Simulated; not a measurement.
# Charge state 0 of In_Al in AlN (F-43m), part 2 of 2

How does the lattice of AlN (F-43m) respond to In_Al at charge 0, and which states lie at the filling edge? The model is a cell of 54 host atoms with 1 Al taken out and 1 In put in.

Plane-wave PAW DFT, r2SCAN; relaxation and single points of a defect supercell.

So far: Starting point; Relaxation, r2SCAN.

## 3. Single point on the relaxed structure

Level of this step: plane-wave PAW DFT, r2SCAN; single point of a neutral defect supercell on the structure relaxed with r2SCAN; PAW set soft_1.

The relaxed structure is kept and the sampling changed to a 2×2×2 shifted mesh. This run also reports how far each state near the gap is spread.

The sampling is now a 2×2×2 shifted mesh.

q0.point/input.yaml

```yaml
crystal:
  checkpoint: "../q0.relax.run"
  host: checkpoint
basis:
  ecutwfc: 500
  xc_grid: 2
hamiltonian:
  xc: r2scan
  pseudopotentials: { kind: paw, paw: { folder: soft_1 } }
kpoints:
  mp_grid: { grid: [2, 2, 2], shift: [0.5, 0.5, 0.5] }
scf:
  occupations: { method: fermi_dirac, width: 0.01 }
  max_iter: 60
output:
  forces: true
  eigenvalues: true
  charged_corrections:
    epsilon: 4.64
    static_epsilon: 8.51
    defect_position: [0.333333, 0.666667, 0.666667]
  eigenstates: { localisation: true }
  populations: true
  band_densities: [{ bands: [v1, v1] }, { bands: [c1, c1] }]
  write_density: true
  write_potential: true
  volumetric_format: npy
checkpoint:
  read: "../q0.relax.run"
  write: "../q0.point.run"
  compress: false
  write_wavefunctions: false
  write_every: 100000
```

On the command line:

```sh
$ dft run input.yaml --threads 4 --pin off --max-ram 7536MiB --backend cpu --events-out ev --progress --plain --runs-dir out
```

Numbers of over 12 decimals in the logs are rounded to 6 here.

Output:

```text
[...]
crystal.checkpoint: the structure is that of <dir>, a `relax` run, at its step 5: its result, under r2scan at a charge of 0 e; 54 atoms read, 0 with a starting moment; crystal.structure_sha256 for this input is
[...]
Crystal: 54 atoms, lattice volume = 563.102 Å³
Basis set: ecut = 500 eV, 14331 PW (Γ), exchange–correlation on 144×144×144 points (8 copies of the dense FFT grid, shifted against one another)
Bands: 167, of which v1, the nominal top of the filled ones, is band 113 counted from 1 (112 counted from 0)
Symmetry: 1 space group operations
[...]
k-points: 4 of 8 (time reversal used)
[...]
SCF iter   7: F=-30135.509266 eV  HF=-30135.509266 eV  |F-HF|=7.10e-9  |Δ(HF+E_count)|=   3.81e-8  Δρ=1.61e-6  dr2=1.39e-8  dr2_τ=1.97e-9  ethr=4.42e-11  ⟨swp⟩=15.5  Hψ=4346  notcnv=0
SCF 1 converged in 7 iterations: F = -30135.509266 eV  dr2 = 1.39e-8
[...]
SCF converged after 7 iterations
Free energy (F): -30135.509266 eV
[...]
Internal energy: -30135.509266 eV  (E = F + TS)
E sigma→0 (E₀):  -30135.509266 eV
Fermi energy:    9.248563 eV
[...]
--- Forces (eV/Å), atoms counted from 1 ---
  atom   1  Al     0.03558908     0.04543410     0.04111731
  atom   2  N     -0.04080091    -0.04017768    -0.03968411
  [... 2 atoms left out ...]
  atom   5  Al     0.03536810     0.04271294     0.05577634
  [... 7 atoms left out ...]
  atom  13  Al     0.03510524     0.05969250     0.04338218
  [... 4 atoms left out ...]
  atom  18  N      0.03161400     0.00233998     0.00167894
  [... 6 atoms left out ...]
  atom  25  Al     0.06013237     0.03354356     0.03995630
  [... 4 atoms left out ...]
  atom  30  N      0.00232790     0.03021603     0.00339731
  atom  31  Al     0.03999253     0.04203682     0.02394197
  [... 2 atoms left out ...]
  atom  34  N      0.00201480     0.00444771     0.03204449
  atom  35  In    -0.00938859    -0.00849882    -0.00668214
  atom  36  N     -0.09738058    -0.09829261    -0.09841278
  [... 10 atoms left out ...]
  atom  47  Al     0.04335473     0.03665819     0.05617015
  [... 7 atoms left out ...]
  max |Σ_I F_I| component: 2.40e-2 eV/Å
--- Band table (eV) ---
[...]
[... further k-points left out ...]
--- Löwdin populations: 54 sites ---
  site symbol       q [e]
     0     Al      1.8886
     1      N      6.0451
  [... 2 atoms left out ...]
     4     Al      1.8856
  [... 7 atoms left out ...]
    12     Al      1.8856
  [... 4 atoms left out ...]
    17      N      6.0212
  [... 6 atoms left out ...]
    24     Al      1.8856
  [... 4 atoms left out ...]
    29      N      6.0212
    30     Al      1.8856
  [... 2 atoms left out ...]
    33      N      6.0213
    34     In     12.0367
    35      N      6.0205
  [... 10 atoms left out ...]
    46     Al      1.8856
  [... 7 atoms left out ...]
  spilling = 0.007621 (of n_electrons = 226.000000)
--- Band densities, each state counted as filled ---
  window                                       electrons  max residual (eV)  cut levels
  bands: [v1, v1]                               2.000000             1.6e-9           1
  bands: [c1, c1]                               2.000000             2.7e-4           0
```

It took 46 s on 4 threads of Arm Neoverse V1, shared host; peak memory 2.6 GiB; 2.9 min of CPU time.

In the SCF lines HF is the Harris–Foulkes energy and dr2 the Hartree energy of the density residual, in eV; the loop may stop once dr2 is under the threshold and the program's other checks hold. Hψ counts applications of the Hamiltonian.

Under r2SCAN at a 2×2×2 shifted mesh the largest force component on this structure is 0.10 eV/Å.

From eigenstates.tsv, first k-point; energies on the run's zero. The participation number counts the atoms that a state is spread over, of 54; bands count from 0.

```
spin  band  energy (eV)  occupation  participation  largest share on  share
both   107        6.663        2.00           28.1               N16   0.06
both   108        6.755        2.00            8.8               N36   0.28
both   109        6.810        2.00           26.1               N10   0.06
both   110        6.810        2.00           26.1               N10   0.06
both   111        7.127        2.00           10.7               N34   0.22
both   112        7.128        2.00           10.7               N18   0.19
both   113       11.918        0.00           37.3              In35   0.08
both   114       12.162        0.00           50.0              Al11   0.03
both   115       12.163        0.00           50.0              Al15   0.03
both   116       12.177        0.00           50.9               N10   0.03
both   117       12.871        0.00           47.4              In35   0.05
```

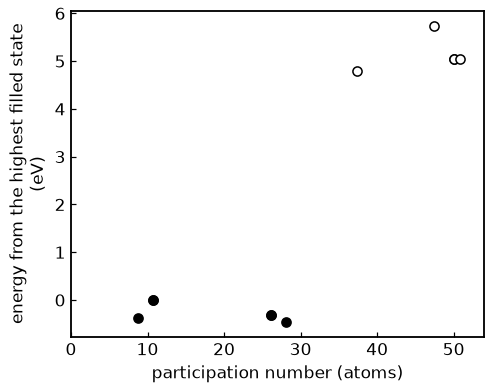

States next to the filling edge at the first k-point: energy against spread. Filled marks are occupied, open marks empty.

Under r2SCAN at the first k-point of a 2×2×2 shifted mesh, the highest filled state is spread over 11 of 54 atoms, and the lowest empty one, 4.79 eV above it, is spread over 37 of 54 atoms.

Löwdin populations of the atoms near the centre, and their excess over far atoms of the same element, which can also hold differences between inequivalent host sites (the log counts sites from 0):

```
atom  distance from the centre (Å)  electrons  excess
In35                          0.01     12.037       -
 N18                          2.07      6.021  -0.030
 N30                          2.07      6.021  -0.030
 N34                          2.09      6.021  -0.030
 N36                          2.10      6.020  -0.031
Al13                          3.11      1.886  -0.001
Al25                          3.11      1.886  -0.001
Al31                          3.12      1.886  -0.001
```

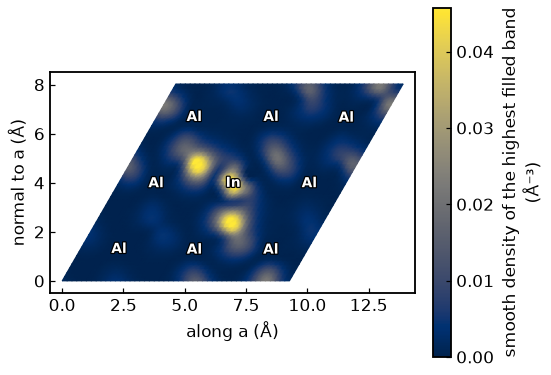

Smooth density of the highest filled band in the ac plane at fractional y = 0.667, through the centre, with atoms of Al and In within 0.45 Å of it.

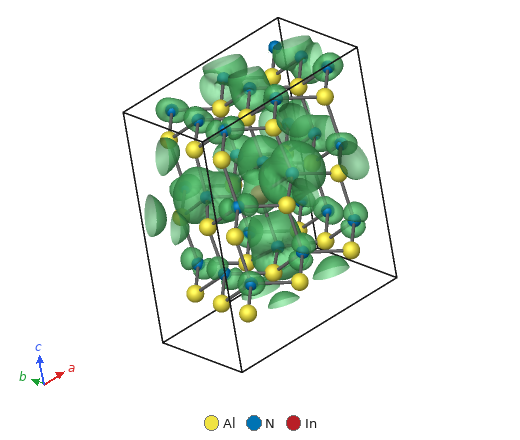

Surface of smooth density of the highest filled band = 0.0088 Å⁻³, which holds about 70 % of the integral of its size.

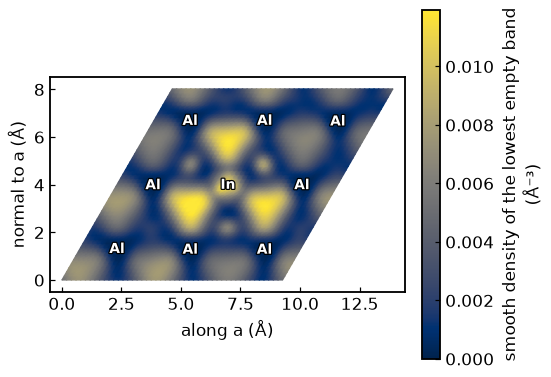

Smooth density of the lowest empty band in the ac plane at fractional y = 0.667, through the centre, with atoms of Al and In within 0.45 Å of it.

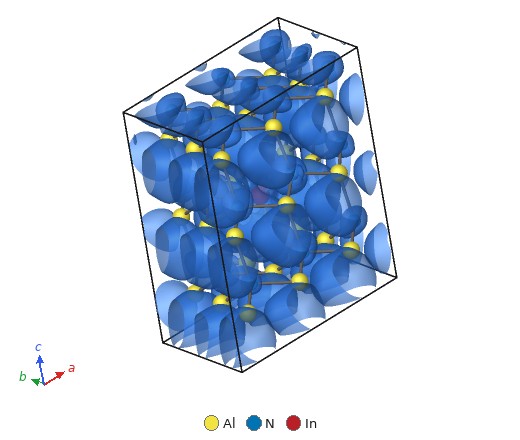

Surface of smooth density of the lowest empty band = 0.0036 Å⁻³, which holds about 70 % of the integral of its size.

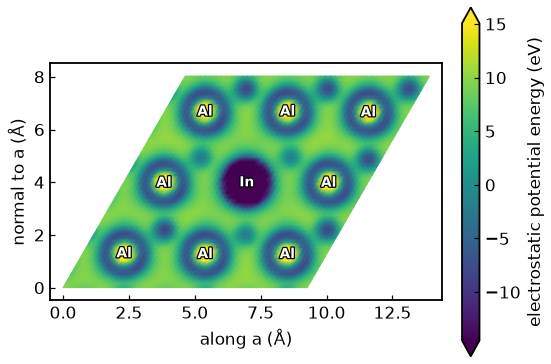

Electrostatic potential energy in the ac plane at fractional y = 0.667, through the centre, with atoms of Al and In within 0.45 Å of it. With pseudopotentials it is smooth inside the atoms' cores, unlike the true potential.

From the caveats of place-levels on the r2SCAN run of this state at a 2×2×2 shifted mesh, each cut to its opening words:

- charge 0: its alignment with the host at atomic sites is doubtful: the mean over the far sites moves by +0.1482 eV from their farther parts to their nearer, more than [...]

## 4. What came out

```
charge                                                                 : 0
total moment                                                           : none, the run has no spin polarisation
energy gained in the first finished relaxation of this state as set up : 4.06 eV, from the randomly displaced start
largest displacement from the ideal sites                              : 0.20 Å
neighbours of In35                                                     : N 2.08, N 2.08, N 2.08, N 2.09, Al 3.12, Al 3.12, Al 3.12, Al 3.12, Al 3.12, Al 3.12, Al 3.12, Al 3.12, Al 3.12, Al 3.13 Å
move of In35 off its site                                              : 0.01 Å
highest filled state at the first k-point                              : spread over 11 of 54 atoms
lowest empty state at the first k-point                                : 4.79 eV above it, spread over 37 of 54 atoms
```

What this shows: At charge 0 the cell relaxes by 4.06 eV from its start (a figure that depends in part on that start) in its first finished relaxation; after the last one (r2SCAN) atoms stand up to 0.20 Å from the ideal sites; at the first k-point the highest filled state is spread over 11 of 54 atoms and the lowest empty one lies 4.79 eV above it. place-levels (r2SCAN) holds charge 0 at 0 μB, and puts (+1/0) at -0.05 eV (with band filling) and (0/−1) at 4.67 eV (with band filling) above the valence top, with a gap of 3.92 eV. The energy fell by 4.065 eV from the randomly displaced start; against the sites as typed, N36 ends farthest off, by 0.20 Å, once the mean shift is taken out. Keep in mind: r2SCAN makes the gap too small and tends to spread out bound carriers; spin–orbit coupling, which can matter with heavy atoms, is left out.

[Logs are printed without paths, hosts, clocks, repeated set-up lines and the standing remarks that a program may print on its own settings, such as how far it seeks lower states.]

[Hosts, paths, dates, database ids (printed as entryN), source tags and the programs' standing remarks are cut or masked in the printed files.]

[A defect's name tells the site on which it was built; relaxed atoms can leave that site.]

[For some hosts the program warned that the k-mesh of the response run may be too coarse for force constants and the static dielectric constant; such warnings are not shown here.]
